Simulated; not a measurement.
# The vacancy V_Cd in CdS (F-43m) at charge −1, part 2 of 2

One charge state (−1) of a vacancy in CdS (F-43m), run in a cell of 24 host atoms with 1 Cd taken out.

Plane-wave PAW DFT, r2SCAN; relaxation and single points of a defect supercell at fixed charge in a uniform background.

So far: Set-up; Relaxing the atoms, r2SCAN.

**2. Relaxing the atoms, r2SCAN (continued)**

Level of this step: plane-wave PAW DFT, r2SCAN; relaxation of all atoms of a defect supercell at fixed charge in a uniform background; PAW set soft_1.

Relaxation path:

```tsv
step	energy less that of the first step (eV)	largest force component (eV/Å)
1	0.0000	0.7139
2	-0.2798	0.1372
3	-0.3002	0.0301
4	-0.3019	0.0111
```

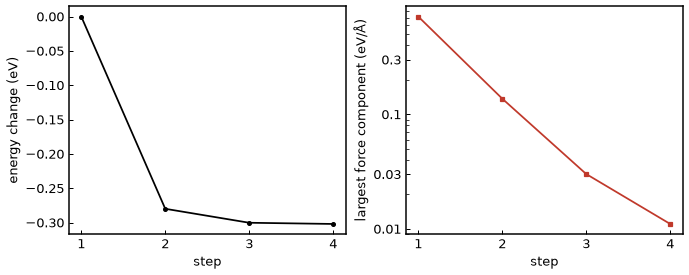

Energy and largest force along the relaxation.

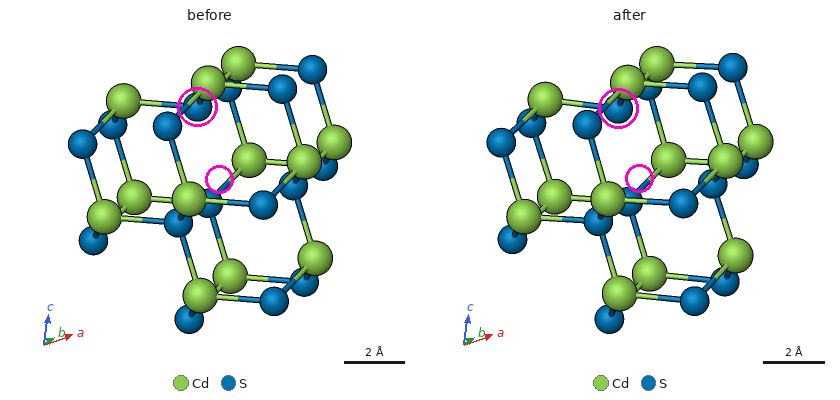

Before and after: the atoms that start within 5 Å of the centre. S6, which moves most, is ringed if it is among them. A ring with no atom in it marks the empty centre.

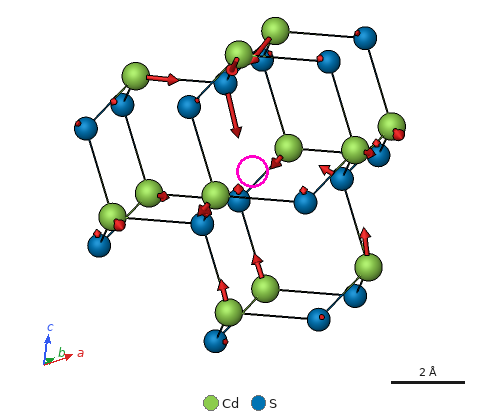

Displacements in the relaxation from the typed sites near the centre, exaggerated, the mean shift taken out; the longest in the cell stands for 0.12 Å. A ring marks the centre wherever it is empty.

The atoms that moved most (Å, from the sites as typed, ahead of the random displacement, the mean shift of all atoms taken out):

```tsv
atom	dx	dy	dz	length
S6	-0.069	-0.074	0.063	0.119
Cd19	-0.062	-0.066	-0.052	0.104
Cd13	0.049	-0.063	0.053	0.095
Cd7	-0.058	0.051	0.045	0.089
Cd9	0.038	0.053	-0.036	0.074
Cd15	0.053	0.033	-0.028	0.068
Cd11	-0.058	0.009	-0.013	0.060
Cd21	0.040	0.034	-0.027	0.059
```

Final coordinates:

```xyz
23
Lattice="0.0000 5.8787 5.8787 5.8787 0.0000 5.8787 8.8180 8.8180 0.0000" Properties=species:S:1:pos:R:3 pbc="T T T"
Cd   -0.0075   -0.0189    0.0081
S     4.4139    4.3968    4.4300
Cd    2.9600    2.9503   -0.0040
S     7.3763    7.3647    4.4160
Cd    5.8865    5.8813    0.0338
S    10.2266   10.2099    4.4707
Cd    2.8893    0.0464    2.9831
S     7.3570    4.4092    7.3614
Cd    5.9242    2.9876    2.9024
S    10.2933    7.3683    7.3253
Cd    8.7677    5.8832    2.9251
S    13.2317   10.2950    7.3483
Cd    0.0563    2.8723    2.9913
S     4.4240    7.3449    7.3545
Cd    2.9996    5.9074    2.9108
S     7.3809   10.2783    7.3116
Cd    5.8906    8.7669    2.9391
S    10.3089   13.2194    7.3436
Cd    2.8851    2.8695    5.8253
S     7.3563    7.3458   10.2852
Cd    5.9262    5.9081    5.8512
S    10.3009   10.2998   10.2717
S    13.2331   13.2221   10.2671
```

The largest force component ends at 0.0111 eV/Å, within the tolerance of 0.02 eV/Å. The energy fell by 0.30 eV, counted from the randomly displaced start.

Neighbours of the ideal centre at the end:

```tsv
atom	distance (Å)
S6	2.430
S16	2.500
S4	2.516
S10	2.524
Cd19	4.069
Cd13	4.073
Cd7	4.091
Cd9	4.099
Cd21	4.103
Cd15	4.117
Cd17	4.149
Cd11	4.150
Cd5	4.153
```

**3. Single point**

This run also reports how far each state near the gap is spread, and the spin density at the nuclei.

qm1_M1.point/input.yaml reads:

```yaml
crystal:
  checkpoint: "../qm1_M1.relax.run"
  host: checkpoint
total_charge: -1
basis:
  ecutwfc: 500
  xc_grid: 2
hamiltonian:
  xc: r2scan
  pseudopotentials: { kind: paw, paw: { folder: soft_1 } }
kpoints:
  mp_grid: { grid: [2, 2, 2], shift: [0.5, 0.5, 0.5] }
magnetization:
  spin_polarized: true
  initial_magnetization: 1
  spin_locking: { lock_magnetization: hard }
scf:
  occupations: { method: fixed }
  max_iter: 100
output:
  forces: true
  eigenvalues: true
  charged_corrections:
    epsilon: 6.49
    static_epsilon: 10.34
    defect_position: [0.5, 0.5, 0.666667]
  eigenstates: { localisation: true }
  populations: true
  efg: {}
checkpoint:
  read: "../qm1_M1.relax.run"
  write: "../qm1_M1.point.run"
  compress: false
  write_wavefunctions: false
  write_every: 100000
```

Started as:

```sh
dft run input.yaml --threads 4 --pin off --max-ram 7536MiB --backend cpu --events-out ev --progress --plain --runs-dir out
```

Numbers of over 12 decimals in the logs are rounded to 6 here.

Output:

```text
[...]
crystal.checkpoint: the structure is that of <dir>, a `relax` run, at its step 4: its result, under r2scan at a charge of -1 e; 23 atoms read, 0 with a starting moment; crystal.structure_sha256 for this input is
Cd: output.efg is read without spin–orbit coupling, which moves field gradients at and beside such atoms by some per cent and up to a factor of two; PAW files take it under magnetization.noncollinear and magnetization.spin_orbit
[...]
Crystal: 23 atoms, lattice volume = 609.484 Å³
Basis set: ecut = 500 eV, 15465 PW (Γ), exchange–correlation on 128×128×192 points (8 copies of the dense FFT grid, shifted against one another)
Bands: 177, of which v1, the nominal top of the filled ones, is band 147 counted from 1 (146 counted from 0)
Symmetry: 1 space group operations
[...]
k-points: 4 of 8 (time reversal used)
[...]
Stability of the state it starts from, as read at its close in the collinear treatment: not read, because the mixer in use, unlike msr1, does not test its closes by its own steps (another_mixer); its run was given moments
Starting moments: Σ|m| = 1 μB on 23 of 23 sites; this step starts from the density that it was given
[...]
SCF iter   1: F=—  HF=-101829.682881 eV  |F-HF|=—  |Δ(HF+E_count)|=         —  Δρ=3.79e-7 (↑3.11e-7 ↓3.79e-7)  dr2=3.00e-9  dr2_τ=1.61e-11  dr2_m=3.78e-11  M=1.000 μB ∫|m|=1.140 μB  β_m=1.20  ethr=3.24e-12  ⟨swp⟩=3.2  Hψ=3541  notcnv=0
[...]
SCF iter   2: F=-101829.682881 eV  HF=-101829.682881 eV  |F-HF|=1.02e-10  |Δ(HF+E_count)|=  1.16e-10  Δρ=2.47e-7 (↑2.41e-7 ↓2.47e-7)  dr2=1.44e-9  dr2_τ=8.05e-12  dr2_m=2.75e-12  M=1.000 μB ∫|m|=1.140 μB  ethr=1.02e-12  ⟨swp⟩=2.0  Hψ=2234  notcnv=0
SCF 1 converged in 2 iterations: F = -101829.682881 eV  dr2 = 1.44e-9
[...]
this state was not tested for a lower state beside it, because the mixer in use, unlike msr1, does not test its closes by its own steps (another_mixer; see scf.mixing.algorithm and scf.lower_state_search)
SCF converged after 2 iterations
Magnetization: 1.0000 μB (147.0000 up, 146.0000 down)
Absolute magnetization: 1.1409 μB (∫|ρ↑−ρ↓|, with the PAW one-centre terms)
[...]
Per-site moments (μB) at R_I (Å): [(0.00039141, 1.050411), (0.036465, 1.058956), (0.000753698, 1.051419), [... 20 left out ...]
Free energy (F): -101829.682881 eV
[...]
Internal energy: -101829.682881 eV  (E = F + TS)
E sigma→0 (E₀):  -101829.682881 eV
Fermi energy:    5.680059 (↑ 5.590147, ↓ 5.680059) eV
[...]
--- Forces (eV/Å), atoms counted from 1 ---
  atom   1  Cd     0.00446777     0.00703664    -0.00819105
  atom   2  S      0.00717967     0.00455128    -0.00735481
  [... 1 atom left out ...]
  atom   4  S     -0.00554700    -0.00145519    -0.00109104
  [... 1 atom left out ...]
  atom   6  S     -0.00147976    -0.00615901    -0.00454659
  atom   7  Cd    -0.00267252    -0.00093848     0.00669401
  [... 1 atom left out ...]
  atom   9  Cd    -0.00379803     0.00586792    -0.00034938
  atom  10  S     -0.00346942    -0.00190679     0.00125879
  [... 2 atoms left out ...]
  atom  13  Cd     0.00469143     0.00504621    -0.00243699
  [... 1 atom left out ...]
  atom  15  Cd     0.00533701     0.00018980    -0.00521127
  atom  16  S     -0.00771068     0.00030020    -0.00179559
  [... 2 atoms left out ...]
  atom  19  Cd    -0.00290149    -0.00358758     0.00987968
  [... 1 atom left out ...]
  atom  21  Cd    -0.00378716     0.00045271    -0.00651590
  [... 2 atoms left out ...]
  max |Σ_I F_I| component: 1.51e-3 eV/Å
--- PAW observables at the nuclei: V_zz in 10²¹ V/m², potentials from the cell's mean, atoms counted from 1 ---
  [... 6 lines on atoms farther from the defect left out ...]
  atom   4  S  V_zz =    +1.108189   η = 0.4082   by run symmetry: allowed
            electrostatic potential = -1632.278203 V   contact ρ = 19869.807683 e/Å³   contact ρ_s (e/Å³): all electrons +0.393834, valence +0.345064
  [... 2 lines on atoms farther from the defect left out ...]
  atom   6  S  V_zz =    -5.350064   η = 0.0641   by run symmetry: allowed
[...]
atom   7  Cd V_zz =    -5.322156   η = 0.1150   by run symmetry: allowed
[...]
atom   9  Cd V_zz =    -4.224636   η = 0.1485   by run symmetry: allowed
[...]
atom  10  S  V_zz =    -2.987547   η = 0.7301   by run symmetry: allowed
[...]
atom  13  Cd V_zz =    -5.431096   η = 0.1169   by run symmetry: allowed
[...]
atom  15  Cd V_zz =    -4.056451   η = 0.1875   by run symmetry: allowed
[...]
atom  16  S  V_zz =    -3.041095   η = 0.6890   by run symmetry: allowed
[...]
atom  19  Cd V_zz =    -5.267851   η = 0.0578   by run symmetry: allowed
[...]
atom  21  Cd V_zz =    -3.713392   η = 0.1274   by run symmetry: allowed
[...]
--- Charged-cell corrections in eV (Makov–Payne, q = -1.000 e, ε = 6.490 of the electrons, 10.340 with the ions) ---
[...]
E_corr1          = +0.364690  (monopole, q²α_M/2εL)
  F Makov-Payne    = n/a  (the rows are of the electrons' constant alone; dft place-levels tells what screens the charge)
[...]
--- Band table (eV; the first three rows and the last of 8) ---
[...]
[... further k-points left out ...]
--- Löwdin populations: 23 sites ---
  site symbol       q [e]    m [muB]
     0     Cd     18.7194     0.0001
     1      S      7.1080     0.0507
  [... 1 atom left out ...]
     3      S      6.9659     0.2755
  [... 1 atom left out ...]
     5      S      7.0433     0.0719
     6     Cd     18.7192    -0.0002
  [... 1 atom left out ...]
     8     Cd     18.7186    -0.0011
     9      S      6.9607     0.2840
  [... 2 atoms left out ...]
    12     Cd     18.7191    -0.0002
  [... 1 atom left out ...]
    14     Cd     18.7183    -0.0011
    15      S      6.9627     0.2766
  [... 2 atoms left out ...]
    18     Cd     18.7185    -0.0004
  [... 1 atom left out ...]
    20     Cd     18.7159    -0.0011
  [... 2 atoms left out ...]
  spilling = 0.007396 (of n_electrons = 293.000000)
```

Elapsed: 26 s, on 4 threads of AMD EPYC 9B14 (Zen 4), shared host; peak memory 3 GiB; 97 s of CPU time.

States next to the filling edge at the first k-point, on the run's own zero (eigenstates.tsv). The participation number counts the atoms that a state is spread over, of 23; bands count from 0.

```tsv
spin	band	energy (eV)	occupation	participation	largest share on	share
down	140	4.849	1.00	13.5	S4	0.14
down	141	4.984	1.00	11.0	S22	0.19
down	142	5.088	1.00	8.0	S6	0.30
down	143	5.312	1.00	10.6	S6	0.18
down	144	5.470	1.00	3.5	S4	0.49
down	145	5.680	1.00	8.8	S6	0.27
down	146	5.794	0.00	4.5	S10	0.33
down	147	8.044	0.00	22.4	Cd3	0.06
down	148	9.514	0.00	16.2	Cd1	0.11
down	149	9.562	0.00	17.9	Cd15	0.12
down	150	9.565	0.00	17.5	Cd9	0.13
up	141	4.862	1.00	13.2	S16	0.13
up	142	4.991	1.00	11.2	S6	0.19
up	143	5.084	1.00	7.4	S4	0.29
up	144	5.153	1.00	11.0	S16	0.15
up	145	5.458	1.00	14.5	S16	0.11
up	146	5.590	1.00	10.5	S6	0.24
up	147	8.008	0.00	22.4	Cd3	0.06
up	148	9.501	0.00	16.2	Cd21	0.11
up	149	9.535	0.00	18.2	Cd15	0.10
up	150	9.541	0.00	18.7	Cd9	0.11
up	151	9.578	0.00	19.1	S22	0.08
```

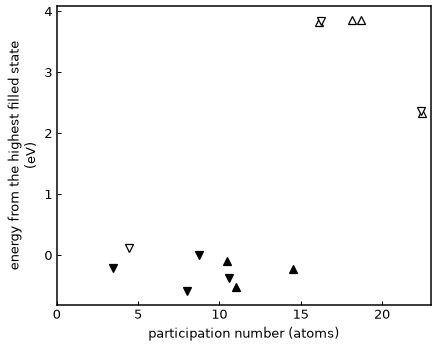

States next to the filling edge at the first k-point: energy against spread. Filled marks are occupied, open marks empty; triangles up and down are the spins.

Valence electrons by atom (Löwdin), nearest atoms first, with the excess over far atoms of the same element, which can also hold differences between inequivalent host sites (the log counts sites from 0):

```tsv
atom	distance from the centre (Å)	electrons	excess
S6	2.43	7.043	-0.083
S16	2.50	6.963	-0.164
S4	2.52	6.966	-0.160
S10	2.52	6.961	-0.166
Cd19	4.07	18.719	0.001
Cd13	4.07	18.719	0.002
Cd7	4.09	18.719	0.002
Cd9	4.10	18.719	0.001
```

The largest moments in the atoms' spheres: S10 0.20, S16 0.19, S4 0.19, S6 0.05, S2 0.04, S22 0.02 μB.

Contact couplings A = (2/3) μ0 ge μB gN μN ρs / (2S h), for each element's most abundant magnetic isotope:

```tsv
atom	isotope	distance from the centre (Å)	contact spin density (e/Å³)	A (MHz)
Cd5	111Cd	4.15	-1.26	178.2
Cd17	111Cd	4.15	-1.09	153.9
Cd11	111Cd	4.15	-1.07	151.3
Cd21	111Cd	4.10	-0.555	78.3
Cd15	111Cd	4.12	-0.502	70.9
Cd9	111Cd	4.10	-0.495	69.8
Cd19	111Cd	4.07	-0.232	32.7
Cd7	111Cd	4.09	-0.200	28.2
Cd13	111Cd	4.07	-0.196	27.7
S10	33S	2.52	0.429	21.9
```

From the caveats of place-levels on the r2SCAN run of this state at a 2×2×2 shifted mesh, each cut to its opening words:

- charge −1 (1 μB): it parts from the run at its places by a charge that spreads by about 3.8 Å along one vector (1.8 Å or more is wide), by its potential at epsilon 6.49, taken [...]
- charge −1 (1 μB): filled levels lie above empty ones at the fixed electron count
- charge −1 (1 μB): flagged: stability check not made

**4. Results**

| Item | Value |
| --- | --- |
| charge | −1 |
| total moment | 1.00 μB, locked in the input |
| energy gained in the first finished relaxation of this state as set up | 0.30 eV, from the randomly displaced start |
| largest displacement from the ideal sites | 0.12 Å |
| atoms nearest to the centre | S 2.43, S 2.50, S 2.52, S 2.52, Cd 4.07, Cd 4.07, Cd 4.09, Cd 4.10, Cd 4.10, Cd 4.12 Å |
| states at the filling edge | highest filled above lowest empty |
| largest moment in an atom's sphere | 0.20 μB on S10; 2 others come within a tenth of that |

What this shows: At charge −1 the cell relaxes by 0.30 eV from its start (a figure that depends in part on that start) in its first finished relaxation; after the last one (r2SCAN) atoms stand up to 0.12 Å from the ideal sites. place-levels (r2SCAN) holds charge −1 at 1 μB, and puts (0/−1) at 0.24 eV and (−1/−2) at 0.65 eV above the valence top, with a gap of 1.54 eV. The energy fell by 0.302 eV from the randomly displaced start; against the sites as typed, S6 ends farthest off, by 0.12 Å, once the mean shift is taken out. Against a neutral run at the same places, place-levels reads the difference in charge as wide (3.76 Å where it is widest against the cell, wide from 1.76 Å); the carrier so read can be that of either run. Under r2SCAN at a 2×2×2 shifted mesh, the highest filled level lies above the lowest empty one, over k-points or spin channels, which fixed occupations don't describe. Keep in mind: the images are only 8.3 Å apart; r2SCAN makes the gap too small and tends to spread out bound carriers; spin–orbit coupling, which can matter with heavy atoms, is left out.

[Logs are printed without paths, hosts, clocks, repeated set-up lines and the standing remarks that a program may print on its own settings, such as how far it seeks lower states.]

[Hosts, paths, dates, database ids (printed as entryN), source tags and the programs' standing remarks are cut or masked in the printed files.]

[A defect's name tells the site on which it was built; relaxed atoms can leave that site.]

[For some hosts the program warned that the k-mesh of the response run may be too coarse for force constants and the static dielectric constant; such warnings are not shown here.]
